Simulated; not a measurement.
# Bilayer SnPbS₂: bands and energy distribution curves

Two sheets of SnPbS₂, cut from the crystal (space group Pmc2₁), with relaxed atoms (a = 4.100 Å and b = 4.425 Å in the plane). On the left, the states along lines of the zone; on the right, cuts at fixed wave vector, each scaled to its own maximum. Taken from an LDA calculation by the program (a plane-wave cutoff of 420 eV and 6 × 6 × 1 k-points). Zero is the highest filled state on the path.

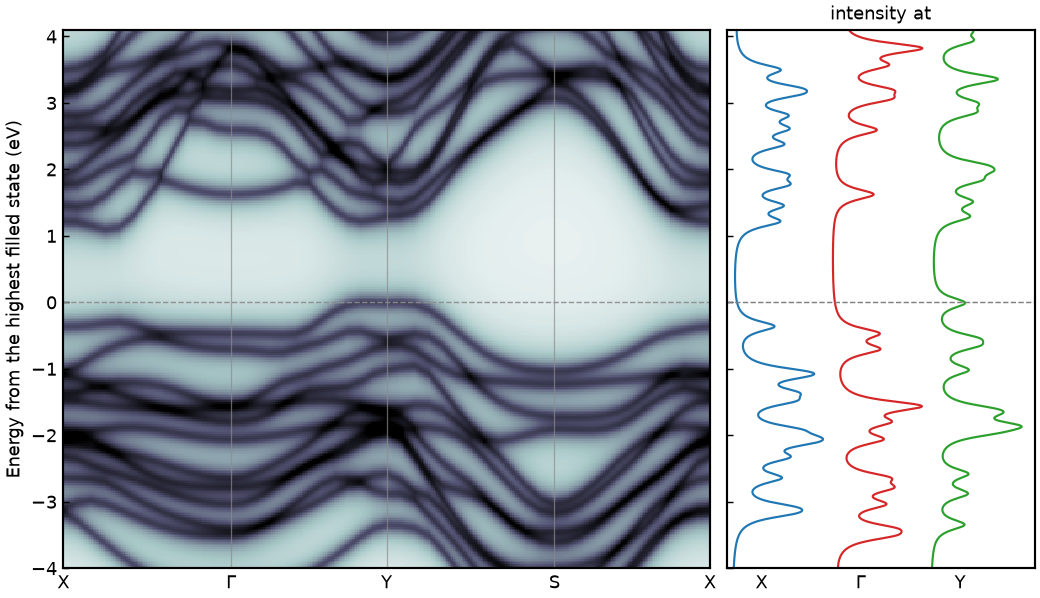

The highest filled state on the path lies at Y, the lowest empty one between X and Γ, about 25 % of the way from X: an indirect gap of 1.09 eV, with 1.22 eV for the smallest vertical step, between Y and Γ, about 17 % of the way from Y. The layer is polar: the vacuum levels on its two sides differ by 1.0 eV, and that field shifts the states of one face against those of the other. The curve at Y has its uppermost filled peaks at −0.01, −0.60 and −1.02 eV.

For this picture levels are drawn 200 meV wide (full width at half height), and joined by number between the computed points, so a crossing can look like a narrow gap; dark means much weight. Intensities here are pure spectral weight; light polarisation and matrix elements would change them. Photoemission itself sees only the part below zero. Whether SnPbS₂ takes this crystal structure at room conditions isn't tested here. Gaps from this functional are too small as a rule. Spin–orbit coupling is left out. It splits the 6p states of Pb by over 1 eV, so the real states there look different.

Cost of the run (SCF, states at listed k-points, fields at the nuclei and DOS, LDA, SnPbS2, 8 atoms, k-mesh 6×6×1, cutoff 420 eV): 46 s of wall time on 4 threads of Arm Neoverse V2, shared host.
